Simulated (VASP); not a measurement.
# Density of states of LiCl

LiCl in the cubic space group Fm3̄m, with a = 4.960 Å. An LDA calculation by VASP (11 × 11 × 11 k-points). The curves are smoothed (Gaussian, σ = 0.1 eV). Projections count the spheres around the atoms, so they don't add up to the total; percentages are shares of the projected part. Zero is the top of the valence band.

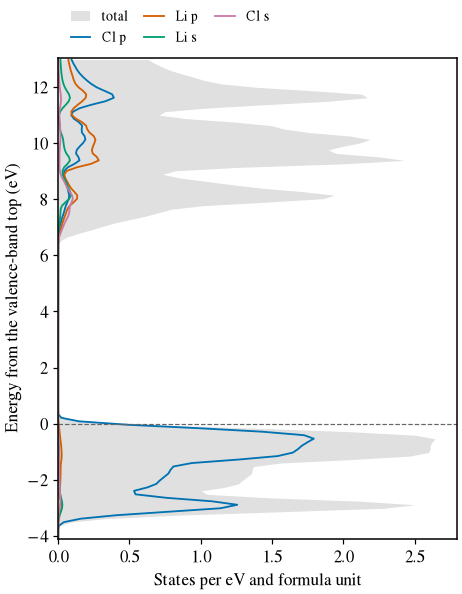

**Where in the plot is the highest peak of filled states, and what makes it?** Near −0.5 eV; almost purely Cl p (98 %).

**Read off the gap.** About 6.5 eV.

**What are the highest filled states made of?** Nearly all Cl p (98 %), counted over the uppermost 1 eV.

LDA as a rule gives too small a gap. The cell's volume is 10 % below the measured one.

Cost of the run (VASP, SCF and DOS, LDA, LiCl, 2 atoms, k-mesh 11×11×11, cutoff 650 eV): 11 s of wall time on 2 MPI ranks of AMD EPYC 9R45 (Zen 5), shared host.
